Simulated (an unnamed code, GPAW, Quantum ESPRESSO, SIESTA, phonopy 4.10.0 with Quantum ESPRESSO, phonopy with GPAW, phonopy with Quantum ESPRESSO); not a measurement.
# H (I4/mmm): bases and programs for finite displacements

Wanted: supercells of H (I4/mmm) of one size, with several sources of forces.

Main program and level: Quantum ESPRESSO 7.5; DFT LDA, scalar-relativistic, plane waves, PseudoDojo norm-conserving pseudopotentials (first level).

## 1. The structure

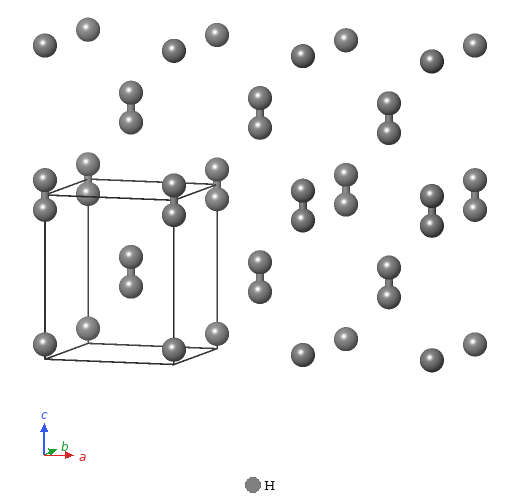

The starting structure, seen slightly off an axis (hydrogen grey). 3×1×2 cells are drawn. This picture shows the conventional cell, with its axes. Bonds to atoms that aren't drawn are left out. Some periodic images of atoms are drawn too.

## 2. A first look

A cheap run with smearing and empty bands tells whether the crystal has a gap, which sets the smearing width and the k meshes later on.

This step: DFT LDA, scalar-relativistic, plane waves, PAW; PAW set soft_1 (unnamed code).

Input file input.yaml:

```yaml
crystal:
  lattice:
    - [-1.69153447, 1.69153447, 2.05847399]
    - [1.69153447, -1.69153447, 2.05847399]
    - [1.69153447, 1.69153447, -2.05847399]
  atoms:
    - { symbol: H, position: [0.90986229, 0.90986229, 0.0] }
    - { symbol: H, position: [0.09013771, 0.09013771, 0.0] }
kpoints:
  mp_grid: { grid: [8, 8, 8] }
hamiltonian:
  xc: lda
  pseudopotentials: { kind: paw, paw: { folder: soft_1 }, xc_functional: pbe }
scf:
  occupations: { method: gaussian, width: 0.1 }
output:
  forces: true
  stress: true
  eigenvalues: true
```

Launch:

```
dft run input.yaml --threads 4 --pin off --max-ram 9216MiB --backend cpu --events-out ev --progress --plain --runs-dir out
```

The program printed:

```text
Engine: dft, x86_64-unknown-linux-gnu
Pseudopotentials: kind: paw
Pseudopotential: H, paw, valence charge 1, recommended cutoff 420 eV (normal), soft_1/H.paw
Functional definition: SPW92
  exchange = slater_x
  correlation = pw_c
Crystal: 2 atoms, lattice volume = 23.560 Å³
Basis set: ecut = 420 eV, 467 PW (Γ)
Bands: 5, of which v1, the nominal top of the filled ones, is band 1 counted from 1 (0 counted from 0)
Symmetry: 16 space group operations
Space group: I4/mmm (ITA 139), of the structure as read, at distance tolerance 2.9e-5 Å
k-points: 59 of 512
Non-local potential: H, projectors of the file, l = 0: 2, l = 1: 1
PAW form: soft (Blöchl's): semilocal exchange-correlation on the pseudo side does not see the compensation charge
PAW one-centre angular grid: H, 110 points (default); XC on 64 Gauss nodes
Initial density: superposition of atomic densities (chi_scale 0.1, normalization cell)
[...]
E_vxc        = -21.701418  (∫ρ·V_xc dr)
  E_paw        = -1.195108  (= ΣΔE_a)
  E_vpaw       = -1.557157  (= ΣTr[D̂ρ^β])
  E_aug_tail   = -0.001943  (compensation charges beyond the density's cutoff)
  E_ewald      = -8.928127
  E_smearing   = -0.000000  (= −TS)
  E_closure    = -0.000000  (closes the sum)
  Σ components = -31.024078   (vs F -31.024078, Δ=0.00e0)
--- Forces (eV/Å), atoms counted from 1 ---
  atom   1  H     -0.00000000    -0.00000000    -0.97327253
  atom   2  H      0.00000000     0.00000000     0.97327253
  max |Σ_I F_I| component: 2.22e-16 eV/Å
--- Stress (GPa, compression-positive) ---
       -0.709027      -0.000000      -0.000000
       -0.000000      -0.709027       0.000000
       -0.000000       0.000000       4.264879
  P = ⅓ Tr σ = 0.9489 GPa (9.489 kbar)
--- Band table (eV; the first three rows and the last of 59) ---
  k-point 0: bands = ["-10.3965", "5.2463", "9.1211", "15.2718", "15.2718"]
  k-point 1: bands = ["-10.1655", "4.7141", "8.4084", "13.8535", "14.9753"]
  k-point 2: bands = ["-9.5491", "3.6126", "7.1692", "11.4344", "12.0912"]
  k-point 58: bands = ["-7.8283", "1.8426", "6.9491", "7.7218", "7.7218"]
[key lines of the parts left out:]
SCF converged after 6 iterations
Free energy (F): -31.024078 eV
Fermi energy:    -3.677363 eV
```

It took 0.37 s on 4 threads of Intel Xeon Platinum 8259CL at 2.50GHz (Skylake/Cascade Lake), shared host; peak memory 0.27 GiB.

Numbers from this step:

- pressure: 0.9489 GPa
- gap on the k-mesh: 8.303 eV
- volume per atom: 11.78 Å³

A gap of 8.3 eV opens on this mesh, so the crystal is taken as an insulator; the start stands at 0.95 GPa.

## 3. The level's own cell, Quantum ESPRESSO LDA

A level has its own equilibrium cell, which is sought here; levels that aren't relaxed below take the first one's cell. Plane waves with PseudoDojo NC potentials: the basis doesn't move with the atoms and converges with the cutoff.

This step: DFT LDA, scalar-relativistic, plane waves, PseudoDojo norm-conserving pseudopotentials (Quantum ESPRESSO 7.5).

Input file relax.py:

```python
import os
import numpy as np
from ase.io import read, write
from ase.calculators.espresso import Espresso, EspressoProfile
from ase.constraints import FixSymmetry
from ase.optimize import BFGS
from ase.filters import FrechetCellFilter

def calculator(label):
    return Espresso(profile=EspressoProfile(command='mpirun -n 4 pw.x -nk 4', pseudo_dir=os.path.abspath('pseudo')), directory=label,
                    pseudopotentials={'H': 'H.upf'}, kpts=(8, 8, 8),
                    input_data=dict(ecutwfc=77.0, ecutrho=308.0, occupations='smearing', smearing='gaussian', degauss=0.002, conv_thr=1e-10,
                                    mixing_beta=0.7, electron_maxstep=200, tprnfor=True, tstress=True))

atoms = read('POSCAR')
atoms.set_constraint(FixSymmetry(atoms, symprec=1e-3))
atoms.calc = calculator('relax')
opt = BFGS(FrechetCellFilter(atoms), trajectory='relax.traj')
if not opt.run(fmax=0.002, steps=80):
    raise RuntimeError('relaxation not converged')
print('cell', atoms.cell.cellpar().round(4), 'volume per atom', round(atoms.get_volume() / len(atoms), 4))
```

Input file POSCAR:

```
H 
 1.0000000000000000
    -1.6915344699999999    1.6915344699999999    2.0584739900000000
     1.6915344699999999   -1.6915344699999999    2.0584739900000000
     1.6915344699999999    1.6915344699999999   -2.0584739900000000
 H  
   2
Direct
  0.9098622899999999  0.9098622900000001 -0.0000000000000000
  0.0901377100000000  0.0901377100000000 -0.0000000000000000
```

Launch:

```
python relax.py
```

The program printed:

```text
[banners, grids, parts of the stress and lines that vanish by symmetry left out]
[clock times left out]
Step          Energy          fmax
BFGS:    0      -31.025161        0.918326
BFGS:    1      -31.037121        0.059316
BFGS:    2      -31.037253        0.055503
BFGS:    3      -31.038328        0.151282
[...]
BFGS:   17      -31.068663        0.004308
BFGS:   18      -31.068663        0.000454
cell [  2.7681   2.7681   2.7681 119.0122 119.0122  91.7197] volume per atom 7.6069
```

The steps of the relaxation:

```csv
step,energy less that of the first step (eV),largest force (eV/Å),volume (Å³)
1,0.0000,0.9183,23.56
2,-0.0120,0.0234,23.59
3,-0.0121,0.0026,23.56
4,-0.0132,0.1517,23.24
5,-0.0150,0.3096,22.59
6,-0.0204,0.6034,20.58
7,-0.0277,0.8554,17.49
8,-0.0344,0.7109,15.94
9,-0.0420,0.1425,15.30
10,-0.0423,0.0043,15.36
11,-0.0423,0.0036,15.29
12,-0.0423,0.0056,15.29
13,-0.0424,0.0342,15.20
14,-0.0425,0.0633,15.10
15,-0.0428,0.1004,14.96
16,-0.0431,0.1031,14.89
17,-0.0434,0.0546,15.04
18,-0.0435,0.0046,15.22
19,-0.0435,0.0005,15.21
```

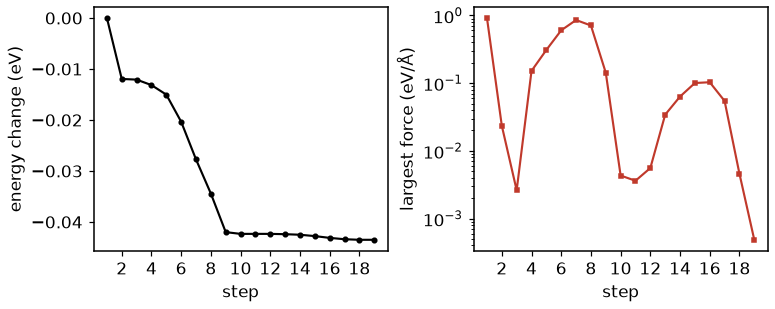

Energy and largest force along the relaxation.

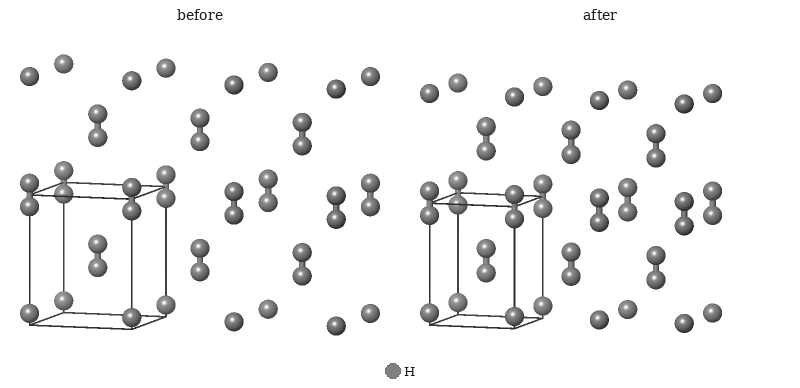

Before and after, at one scale. Bonds to atoms that aren't drawn are left out.

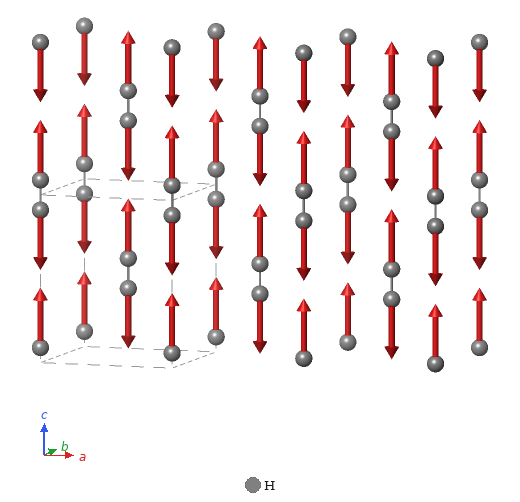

Displacements in the relaxation, exaggerated, measured against the changing cell; the longest in the cell stands for 0.04 Å. Bonds to atoms that aren't drawn are left out. 3×1×2 conventional cells are drawn. Some periodic images of atoms are drawn too.

```csv
cell as run,before,after,change
a (Å),3.156,2.768,-12.3 %
b (Å),3.156,2.768,-12.3 %
c (Å),3.156,2.768,-12.3 %
α (°),115.18,119.01,+3.3 %
β (°),115.18,119.01,+3.3 %
γ (°),98.58,91.72,-7.0 %
volume (Å³/atom),11.78,7.61,-35.4 %
```

The atoms that moved most (Å, as changes of fractional coordinates times the final cell):

```csv
atom,dx,dy,dz,length
H1,0.000,0.000,-0.038,0.038
H2,0.000,0.000,0.038,0.038
```

The relaxed structure:

```
CELL_PARAMETERS angstrom
-1.40465 1.40465 1.92773
1.40465 -1.40465 1.92773
1.40465 1.40465 -1.92773
ATOMIC_POSITIONS crystal
H 0.90013 0.90013 0.00000
H 0.09987 0.09987 0.00000
```

Worked out from the results:

| Quantity | Value |
| --- | --- |
| volume per atom | 7.607 Å³ |

The cutoff is raised for this step, since the stress converges more slowly than the forces and a low one would shrink the cell.

## 4. Forces on displaced supercells, Quantum ESPRESSO LDA (own cell)

Moving one atom of a 2×2×2 supercell by 0.02 Å and reading all forces gives a row of force constants; symmetry keeps the number of cells small.

Input file forces.py:

```python
import os
import numpy as np
from ase.io import read, write
from ase.calculators.espresso import Espresso, EspressoProfile
from glob import glob

def calculator(label):
    return Espresso(profile=EspressoProfile(command='mpirun -n 4 pw.x -nk 4', pseudo_dir=os.path.abspath('pseudo')), directory=label,
                    pseudopotentials={'H': 'H.upf'}, kpts=(4, 4, 4),
                    input_data=dict(ecutwfc=62.0, ecutrho=248.0, occupations='smearing', smearing='gaussian', degauss=0.002, conv_thr=1e-10,
                                    mixing_beta=0.7, electron_maxstep=200, tprnfor=True, tstress=False))

forces = []
for name in sorted(glob('POSCAR-*')):
    atoms = read(name, format='vasp')
    atoms.calc = calculator(name.replace('POSCAR', 'disp'))
    forces.append(atoms.get_forces())
    print(name, 'energy', round(atoms.get_potential_energy(), 6), 'eV  largest force', round(float(abs(forces[-1]).max()), 5), 'eV/A', flush=True)
np.save('forces.npy', np.array(forces))
```

Input file POSCAR:

```
H 
 1.0000000000000000
    -1.4046469999999995    1.4046470000000020    1.9277262000000002
     1.4046470000000002   -1.4046470000000006    1.9277262000000002
     1.4046470000000004    1.4046470000000013   -1.9277261999999993
 H  
   2
Direct
  0.9001298999999999  0.9001298999999999 -0.0000000000000001
  0.0998701000000000  0.0998701000000000 -0.0000000000000000
```

Input file displace.py:

```python
import phonopy
from phonopy.interface.calculator import read_crystal_structure, write_supercells_with_displacements

cell, info = read_crystal_structure('POSCAR', interface_mode='vasp')
ph = phonopy.Phonopy(cell, supercell_matrix=[2, 2, 2], primitive_matrix='P')
ph.generate_displacements(distance=0.02)
write_supercells_with_displacements('vasp', ph.supercell, ph.supercells_with_displacements)
ph.save('phonopy_disp.yaml')
print(len(ph.supercells_with_displacements), 'displaced supercells of', len(ph.supercell), 'atoms')
```

Launch:

```
python displace.py
python forces.py
```

The program printed:

```text
POSCAR-001 energy -248.522681 eV  largest force 0.45199 eV/A
POSCAR-002 energy -248.522778 eV  largest force 0.42009 eV/A
```

The largest force components lie between 0.42 and 0.45 eV/Å.

## 5. From forces to phonons, Quantum ESPRESSO LDA (own cell)

Forces over shifts give the constants, symmetry fills in the rest, and the drift of the forces is removed so that the acoustic modes vanish at Γ. Only wavevectors that fit the supercell are exact.

Input file phonons.py:

```python
import numpy as np
import phonopy

ph = phonopy.load('phonopy_disp.yaml', produce_fc=False, is_nac=False)
f = np.load('forces.npy')
ph.forces = f - f.mean(axis=1, keepdims=True)
ph.produce_force_constants()
ph.symmetrize_force_constants()
ph.run_mesh([2, 2, 2], is_gamma_center=True)
for q, w, x in zip(ph.mesh.qpoints, ph.mesh.weights, ph.mesh.frequencies):
    print('q', np.round(q, 4), 'weight', w, 'THz', np.round(x, 3))
ph.run_mesh([15, 15, 15], is_gamma_center=True)
ph.run_thermal_properties(temperatures=[100, 300], cutoff_frequency=0.05)
for t, F, S, C in zip(*ph.thermal_properties.thermal_properties):
    print(f'T {t:.0f} K  F {F:.3f} kJ/mol  S {S:.3f} J/K/mol  Cv {C:.3f} J/K/mol')
```

Launch:

```
python phonons.py
```

The program printed:

```text
q [0. 0. 0.] weight 1 THz [ -0.      0.      0.      5.167   5.167 122.183]
q [-0.5  0.   0. ] weight 4 THz [ -3.137   5.786   5.885   7.523  10.119 122.934]
q [ 0.5 -0.5  0. ] weight 2 THz [ -7.337   7.863   8.158   8.813   9.995 122.943]
q [-0.5 -0.5  0.5] weight 1 THz [ -6.962  -6.962   8.168   8.168  10.332 123.947]
T 100 K  F 29.946 kJ/mol  S 7.546 J/K/mol  Cv 14.307 J/K/mol
T 300 K  F 25.687 kJ/mol  S 33.175 J/K/mol  Cv 29.666 J/K/mol
```

Worked out from the results:

```
share of modes beyond 3i cm⁻¹ on the dense interpolated mesh       : 0.1666
lowest frequency on the path                                       : -244.7 cm⁻¹
highest optical zone-centre mode (no LO-TO term)                   : 4076 cm⁻¹
lowest optical zone-centre mode                                    : 172.3 cm⁻¹
lowest mode on the q mesh (acoustic ones at the zone centre apart) : -244.7 cm⁻¹
```

No LO-TO term; unit eigenvectors of the mass-weighted matrix. Modes at Γ:

```csv
mode,frequency (cm⁻¹)
1,0.0
2,0.0
3,0.0
4,172.3
5,172.3
6,4075.6
```

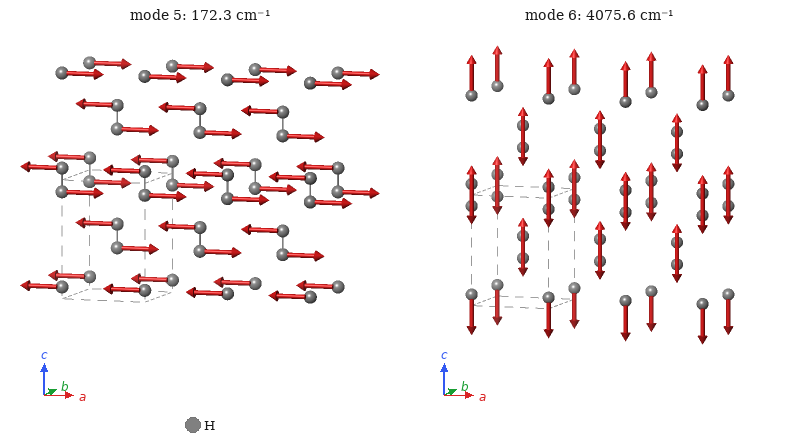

Displacement patterns of modes 5 and 6 at Γ; arrows are exaggerated. Bonds to atoms that aren't drawn are left out. 3×1×2 conventional cells are drawn. Some periodic images of atoms are drawn too.

Frequencies (cm⁻¹) at each irreducible wavevector; negative means imaginary. Frequencies by wavevector:

```csv
q (fractions),star,mode 1,mode 2,mode 3,mode 4,mode 5,mode 6
0 0 0,1,0,0,0,172.3,172.3,4076
-0.5 0 0,4,-104.6,193,196.3,250.9,337.6,4101
0.5 -0.5 0,2,-244.7,262.3,272.1,294,333.4,4101
-0.5 -0.5 0.5,1,-232.2,-232.2,272.5,272.5,344.6,4134
```

Phonopy, no LO-TO term. Phonon branches along the path, in cm⁻¹:

```csv
point,branch 1,branch 2,branch 3,branch 4,branch 5,branch 6
Γ,0,0,0,172,172,4076
X,-245,262,272,294,333,4101
P,100,100,273,341,341,4098
N,-105,193,196,251,338,4101
Γ,0,0,0,172,172,4076
M,-232,-232,272,272,345,4134
S,-233,-146,256,296,328,4126
jump to S0,-233,-146,256,296,328,4126
Γ,0,0,0,172,172,4076
jump to X,-245,262,272,294,333,4101
R,-238,92,268,302,316,4119
jump to G,-238,92,268,302,316,4119
M,-232,-232,272,272,345,4134
```

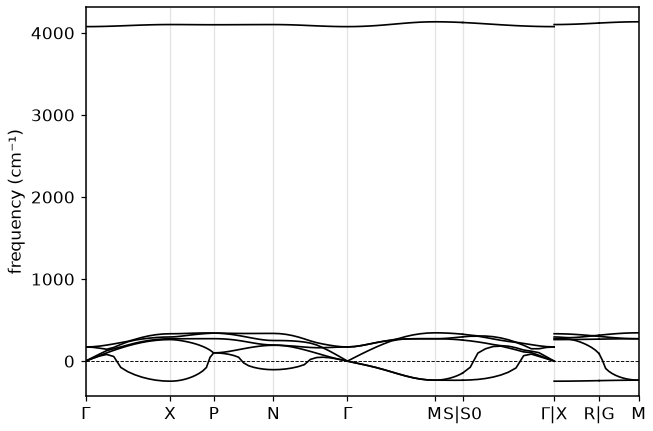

Phonon branches along the path.

The thermal lines of the log leave the imaginary modes out and are not taken as results.

The lowest mode on the 2×2×2 mesh, acoustic ones at Γ apart, is imaginary, 245i cm⁻¹.

## 6. The level's own cell, SIESTA LDA SZ

A level has its own equilibrium cell, which is sought here; levels that aren't relaxed below take the first one's cell. Strictly confined atomic orbitals (SZ) keep the basis small; forces then carry an error of the basis and a ripple from the real-space grid.

This step: DFT LDA, numerical atomic orbitals (SZ), PseudoDojo norm-conserving pseudopotentials converted to PSML (SIESTA 5.4.2).

Input file relax.py:

```python
import os
import numpy as np
from ase.io import read, write
from ase.units import Rydberg
from ase.calculators.siesta import Siesta
from ase.calculators.siesta.parameters import Species
from ase.constraints import FixSymmetry
from ase.optimize import BFGS
from ase.filters import FrechetCellFilter

def calculator(label):
    return Siesta(label='siesta', directory=label, command='mpirun -n 4 siesta < PREFIX.fdf > PREFIX.out', xc='PW92', basis_set='SZ',
                  energy_shift=0.002 * Rydberg, mesh_cutoff=800 * Rydberg, spin='non-polarized', pseudo_path=os.path.abspath('pseudo'), symlink_pseudos=True,
                  species=[Species(symbol=e, basis_set='SZ', pseudopotential=e + '.psml') for e in ['H']],
                  fdf_arguments={'kgrid.MonkhorstPack': ['10 0 0 0.0', '0 10 0 0.0', '0 0 10 0.0'], 'SCF.DM.Tolerance': 1e-6, 'MaxSCFIterations': 200, 'SCF.MustConverge': True,
                                 'ElectronicTemperature': '0.01 eV', 'SCF.Mixer.Weight': 0.2, 'SCF.Mixer.History': 8, 'Diag.ParallelOverK': True,
                                 'Grid.CellSampling': ['0.5 0.5 0.0', '0.5 0.0 0.5', '0.0 0.5 0.5']})

atoms = read('POSCAR')
atoms.set_constraint(FixSymmetry(atoms, symprec=1e-3))
atoms.calc = calculator('relax')
opt = BFGS(FrechetCellFilter(atoms), trajectory='relax.traj')
if not opt.run(fmax=0.002, steps=80):
    raise RuntimeError('relaxation not converged')
print('cell', atoms.cell.cellpar().round(4), 'volume per atom', round(atoms.get_volume() / len(atoms), 4))
```

POSCAR is that of step 4.

Launch:

```
python relax.py
```

The program printed:

```text
stopping program
Stopping Program from Node:    0
  Proc: [[57369,1],0]
  Errorcode: 1

NOTE: invoking MPI_ABORT causes Open MPI to kill all MPI processes.
You may or may not see output from other processes, depending on
exactly when Open MPI kills them.

"abort". This may have caused other processes in the application to be
terminated by signals sent by prterun (as reported here).
```

The run ended with an error: “Errorcode: 1”.

The program stopped before it gave forces, so this level gives no phonons.

## 7. Atoms to rest in the given cell, GPAW LDA dzp

The cell is kept, and the atoms are brought to rest at this level, so that the force constants belong to its own geometry. Atomic orbitals (dzp) on a grid make a smaller and less complete basis than plane waves.

This step: DFT LDA, scalar-relativistic, numerical atomic orbitals (dzp), GPAW PAW setups (GPAW 26.7.0).

Input file relax.py:

```python
import os
import numpy as np
from ase.io import read, write
from gpaw import GPAW, FermiDirac
from ase.constraints import FixSymmetry
from ase.optimize import BFGS

def calculator(label):
    return GPAW(mode='lcao', basis='dzp', h=0.14, xc='LDA', kpts={'size': (10, 10, 10), 'gamma': True},
                occupations=FermiDirac(0.01), convergence={'density': 1e-7}, maxiter=200, txt=label + '.txt')

atoms = read('POSCAR')
atoms.set_constraint(FixSymmetry(atoms, symprec=1e-3))
atoms.calc = calculator('relax')
opt = BFGS(atoms, trajectory='relax.traj')
if not opt.run(fmax=0.002, steps=80):
    raise RuntimeError('relaxation not converged')
print('cell', atoms.cell.cellpar().round(4), 'volume per atom', round(atoms.get_volume() / len(atoms), 4))
```

POSCAR is that of step 6.

Launch:

```
mpirun -n 4 gpaw python relax.py
```

The program printed:

```text
[clock times left out]
Step          Energy          fmax
BFGS:    0       -6.619952        0.837227
BFGS:    1       -6.630503        0.060783
BFGS:    2       -6.630564        0.004345
BFGS:    3       -6.630565        0.000034
cell [  2.7681   2.7681   2.7681 119.0122 119.0122  91.7197] volume per atom 7.6069
cell [  2.7681   2.7681   2.7681 119.0122 119.0122  91.7197] volume per atom 7.6069
cell [  2.7681   2.7681   2.7681 119.0122 119.0122  91.7197] volume per atom 7.6069
cell [  2.7681   2.7681   2.7681 119.0122 119.0122  91.7197] volume per atom 7.6069
```

The steps of the relaxation:

```csv
step,energy less that of the first step (eV),largest force (eV/Å)
1,0.0000,0.8372
2,-0.0106,0.0608
3,-0.0106,0.0043
4,-0.0106,0.0000
```

The atoms that moved most (Å):

```csv
atom,dx,dy,dz,length
H1,0.000,0.000,-0.013,0.013
H2,0.000,0.000,0.013,0.013
```

Final coordinates:

```
H
1.0
    -1.40465    1.40465    1.92773
     1.40465   -1.40465    1.92773
     1.40465    1.40465   -1.92773
H
2
Direct
  0.89677 0.89677 0.00000
  0.10323 0.10323 0.00000
```

The free energy falls by 5.3 meV an atom, and the optimiser's largest gradient ends at 3.4e-5 eV/Å.

## 8. Displaced cells, GPAW LDA dzp

Input file forces.py:

```python
import os
import numpy as np
from ase.io import read, write
from gpaw import GPAW, FermiDirac
from glob import glob
from ase.parallel import parprint, world

def calculator(label):
    return GPAW(mode='lcao', basis='dzp', h=0.14, xc='LDA', kpts={'size': (5, 5, 5), 'gamma': True},
                occupations=FermiDirac(0.01), convergence={'density': 1e-7}, maxiter=200, txt=label + '.txt')

forces = []
for name in sorted(glob('POSCAR-*')):
    atoms = read(name, format='vasp')
    atoms.calc = calculator(name.replace('POSCAR', 'disp'))
    forces.append(atoms.get_forces())
    parprint(name, 'energy', round(atoms.get_potential_energy(), 6), 'eV  largest force', round(float(abs(forces[-1]).max()), 5), 'eV/A', flush=True)
if world.rank == 0:
    np.save('forces.npy', np.array(forces))
```

POSCAR: that of step 7 with these lines changed.

```diff
@@ -8,3 +8,3 @@
 Direct
-  0.9001298999999999  0.9001298999999999 -0.0000000000000001
-  0.0998701000000000  0.0998701000000000 -0.0000000000000000
+  0.8967662000000000  0.8967662000000000  0.0000000000000001
+  0.1032338000000000  0.1032338000000000 -0.0000000000000000
```

displace.py is that of step 4.

Launch:

```
python displace.py
mpirun -n 4 gpaw python forces.py
```

The program printed:

```text
POSCAR-001 energy -53.041574 eV  largest force 0.43624 eV/A
POSCAR-002 energy -53.041631 eV  largest force 0.40752 eV/A
```

Numbers from this step:

| Property | Result |
| --- | --- |
| net force left over, by displaced cell | 0.00734, 0.00497 eV/Å |

The largest force components lie between 0.41 and 0.44 eV/Å.

[end of part 1 of 2]

[Host names and launcher messages were left out of these logs when they were recorded.]

[Logs are printed without paths, hosts, clocks, repeated set-up lines and the standing remarks that a program may print on its own settings, such as how far it seeks lower states.]

[Hosts, paths, dates, database ids (printed as entryN), source tags and the programs' standing remarks are cut or masked in the printed files.]
